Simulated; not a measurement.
## Run report: ZrS, single-point calculation

ZrS (6 atoms in the cell), computed with DFT PBEsol, scalar-relativistic, plane waves, PAW, no spin polarisation.

The structure derives from an entry of the Crystallography Open Database. It belongs to a series of runs on one base structure; here: bulk in the cell of the (1 1 1) plane.

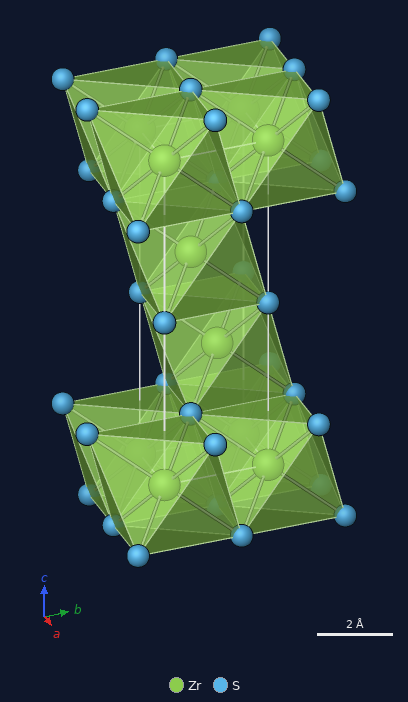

**Figure 1.** The structure (polyhedral view of the cell of the calculation, seen slightly off an axis; polyhedra are completed across the faces of the cell).

Input file:
```yaml
crystal:
  lattice:
    - [3.6530201926, 0.0, 0.0]
    - [-1.8265100963, 3.1636082873, 0.0]
    - [0.0, 0.0, 8.9480354919]
  atoms:
    - { symbol: Zr, position: [0.0, 0.0, 0.0] }
    - { symbol: S, position: [0.0, 1.0, 0.5] }
    - { symbol: Zr, position: [0.3333333333, 0.6666666667, 0.3333333333] }
    - { symbol: S, position: [0.6666666667, 0.3333333333, 0.1666666667] }
    - { symbol: Zr, position: [0.6666666667, 0.3333333333, 0.6666666667] }
    - { symbol: S, position: [0.3333333333, 0.6666666667, 0.8333333333] }
basis:
  ecutwfc: 420
kpoints:
  mp_grid: { grid: [12, 12, 4] }
hamiltonian:
  xc: pbesol
scf:
  occupations: { method: gaussian, width: 0.1 }
output:
  forces: true
  stress: true
  eigenvalues: true
```

Machine: 2 threads of Intel Xeon (Sapphire Rapids), 64 GiB of memory available, shared host.

Launch command:
```bash
dft run input.yaml --threads 2 --pin off --max-ram 5120MiB --backend cpu --events-out ev --progress --plain --runs-dir out
```

Output:
```
Engine: dft, x86_64-unknown-linux-gnu
Pseudopotentials: kind: paw
Pseudopotential: Zr, paw, valence charge 12, recommended cutoff 420 eV (normal), Zr.paw
Pseudopotential: S, paw, valence charge 6, recommended cutoff 420 eV (normal), S.paw
Functional definition: PBEsol
  exchange = pbesol_x
  correlation = pbesol_c
Crystal: 6 atoms, lattice volume = 103.410 Å³
Basis set: ecut = 420 eV, 1961 PW (Γ), exchange–correlation on 50×50×120 points (8 copies of the dense FFT grid, shifted against one another)
Bands: 33, of which v1, the nominal top of the filled ones, is band 27 counted from 1 (26 counted from 0)
Symmetry: 36 space group operations
Space group: Fm-3m (ITA 225), of the structure as read, at distance tolerance 4.7e-5 Å
k-points: 69 of 576
Non-local potential: Zr, projectors of the file, l = 0: 3, l = 1: 2, l = 2: 2, l = 3: 2
Non-local potential: S, projectors of the file, l = 0: 2, l = 1: 2, l = 2: 2
PAW form: soft (Blöchl's): semilocal exchange-correlation on the pseudo side does not see the compensation charge
PAW frozen core: Zr, regenerated for the run's functional, and the local potential with it (the file was generated under x = pbe(κ = 0.804, μ = 0.2195149727645171), c = pbe(β = 0.06672455060314922))
PAW frozen core: S, regenerated for the run's functional, and the local potential with it (the file was generated under x = pbe(κ = 0.804, μ = 0.2195149727645171), c = pbe(β = 0.06672455060314922))
PAW one-centre angular grid: Zr, 590 points (default); XC on 64 Gauss nodes
PAW one-centre angular grid: S, 110 points (default); XC on 64 Gauss nodes
Initial density: superposition of atomic densities (neutral atoms: chi_scale 0, normalization atom), corrected by the library's trained network
Initial wavefunctions: pseudopotential atomic-orbital guess
Functional: x = pbesol(κ = 0.804, μ = 0.12345679012345678), c = pbesol(β = 0.046)
SCF iter   1: F=—  HF=-15049.829307 eV  |F-HF|=—  |Δ(HF+E_count)|=         —  Δρ=4.47e-3  dr2=2.39e-2  ethr=1.77e-3  ⟨swp⟩=5.2  Hψ=9234  notcnv=0
preconditioner: auto → Kerker (q_TF=auto, 2.448 Å⁻¹)  [metal: Δε(μ)=0.006 eV  Ē_g=7.987 eV  σ=0.100 eV  W_gap=0.04  n_scr=36 (ndim 8)  ℏωp=20.0 eV  f_vac=0.000  D(μ)=4.39/eV (n_scr^D=36)]
SCF iter   2: F=—  HF=-15049.821347 eV  |F-HF|=—  |Δ(HF+E_count)|=   7.96e-3  Δρ=2.45e-3  dr2=7.09e-3  ethr=4.42e-5  ⟨swp⟩=1.9  Hψ=4522  notcnv=0
SCF iter   3: F=—  HF=-15049.819409 eV  |F-HF|=—  |Δ(HF+E_count)|=   1.94e-3  Δρ=3.82e-4  dr2=1.64e-4  ethr=1.31e-5  ⟨swp⟩=2.0  Hψ=3303  notcnv=0
SCF iter   4: F=—  HF=-15049.819394 eV  |F-HF|=—  |Δ(HF+E_count)|=   1.51e-5  Δρ=9.37e-5  dr2=5.99e-6  ethr=3.03e-7  ⟨swp⟩=2.1  Hψ=3463  notcnv=0
SCF iter   5: F=—  HF=-15049.819513 eV  |F-HF|=—  |Δ(HF+E_count)|=   1.19e-4  Δρ=1.76e-5  dr2=3.17e-7  ethr=1.11e-8  ⟨swp⟩=2.2  Hψ=4104  notcnv=0
SCF iter   6: F=-15049.819513 eV  HF=-15049.819513 eV  |F-HF|=1.00e-9  |Δ(HF+E_count)|=   2.28e-8  Δρ=4.70e-6  dr2=1.29e-8  ethr=1.85e-10  ⟨swp⟩=6.5  Hψ=8295  notcnv=0
SCF 1 converged in 6 iterations: F = -15049.819513 eV  dr2 = 1.29e-8
  greatest PAW one-centre occupation: 0.996 electrons in one spin orbital (limit 2), on the Zr atom at site 4 (counted from 0), in its partial waves of l = 0
SCF converged after 6 iterations
Free energy (F): -15049.819513 eV
Harris-Foulkes:  -15049.819513 eV  (|F-HF|=1.00e-9)
Internal energy: -15049.797383 eV  (E = F + TS)
E sigma→0 (E₀):  -15049.808448 eV
Entropy (-TS):   -0.022131 eV (-3.688 meV/atom)
Fermi energy:    15.246178 eV
--- Per-component energies (eV) ---
  E_band       = -180.453939
  E_kinetic    = 1339.470383
  E_local      = -2016.340653  (includes V_loc(G=0)·N_el)
  E_nonlocal   = 328.519512
  E_hartree    = 636.704170
  E_xc         = -779.006684
  E_vxc        = -845.719287  (∫ρ·V_xc dr)
  E_paw        = -10453.302280  (= ΣΔE_a)
  E_vpaw       = -259.789337  (= ΣTr[D̂ρ^β])
  E_aug_tail   = 0.000081  (compensation charges beyond the density's cutoff)
  E_ewald      = -4106.524921
  E_core_change = 0.683009  (= ΣΔE_core)
  E_smearing   = -0.022131  (= −TS)
  E_closure    = -0.000000  (closes the sum)
  Σ components = -15049.819513   (vs F -15049.819513, Δ=0.00e0)
--- Forces (eV/Å), atoms counted from 1 ---
  atom   1  Zr    -0.00000000     0.00000000     0.00000000
  atom   2  S      0.00000000    -0.00000000     0.00000000
  atom   3  Zr     0.00000000     0.00000000     0.00000000
  atom   4  S      0.00000000     0.00000000     0.00000000
  atom   5  Zr     0.00000000     0.00000000     0.00000000
  atom   6  S      0.00000000    -0.00000000     0.00000000
  max |Σ_I F_I| component: 4.09e-27 eV/Å
--- Stress (GPa, compression-positive) ---
        0.136970       0.000000       0.000000
        0.000000       0.136970       0.000000
        0.000000       0.000000      -0.403409
  P = ⅓ Tr σ = -0.0432 GPa (-0.432 kbar)
--- Band table (eV; the first three rows and the last of 69) ---
  k-point 0: bands = ["-34.5039", "-34.4787", "-34.4787", "-12.8274", "-12.8274", "-12.5254", "-12.5254", "-12.5254", "-12.5254", "-12.5026", "-12.4979", "-12.4979", "-0.7619", "0.4697", "0.4697", "7.9600", "7.9600", "9.5367", "9.5367", "9.5367", "9.5367", "11.7657", "11.7657", "11.7685", "13.8022", "13.8040", "13.8040", "14.5249", "14.5249", "15.3320", "15.3320", "15.7432", "15.7432"]
  k-point 1: bands = ["-34.5016", "-34.4871", "-34.4725", "-12.9025", "-12.7224", "-12.5328", "-12.5320", "-12.5320", "-12.5162", "-12.5162", "-12.5003", "-12.5003", "-0.6633", "0.0209", "0.8392", "7.2675", "8.9514", "9.2321", "9.2321", "10.0299", "10.0299", "11.2052", "11.3796", "11.3796", "13.9716", "13.9716", "14.0288", "14.7623", "14.9818", "14.9818", "15.0322", "15.0322", "16.1437"]
  k-point 2: bands = ["-34.4955", "-34.4955", "-34.4702", "-12.9297", "-12.6142", "-12.6142", "-12.5344", "-12.5344", "-12.5071", "-12.5071", "-12.5071", "-12.5071", "-0.3851", "-0.3851", "0.9868", "7.0132", "9.1294", "9.1294", "10.0995", "10.0995", "10.6782", "10.6782", "10.6782", "10.6782", "14.3682", "14.3682", "14.3735", "14.3735", "14.3735", "14.3735", "16.1823", "16.1823", "16.1823"]
  k-point 68: bands = ["-34.4622", "-34.4622", "-34.4622", "-12.8048", "-12.8048", "-12.8048", "-12.6820", "-12.6820", "-12.6820", "-12.6008", "-12.6008", "-12.6008", "0.6076", "0.6076", "0.6076", "8.2387", "8.2387", "8.2387", "9.2338", "9.2338", "9.2338", "9.4600", "9.4600", "9.4600", "15.3920", "15.3920", "15.3920", "15.5108", "15.5108", "15.5108", "17.5292", "17.5292", "17.5292"]
```

Key numbers:

- outcome: converged
- space group (tolerance 0.01 Å): Fm-3m (225)
- electrons treated: 54
- free energy: −15049.8195 eV
- Fermi energy: 15.246 eV
- gap on the k-point mesh: none (metallic)
- pressure: −0.04 GPa
- largest force (length of the vector): under 0.001 eV/Å
- wall time: 4.5 s (CPU time 8.6 s)
- peak memory: 0.55 GiB
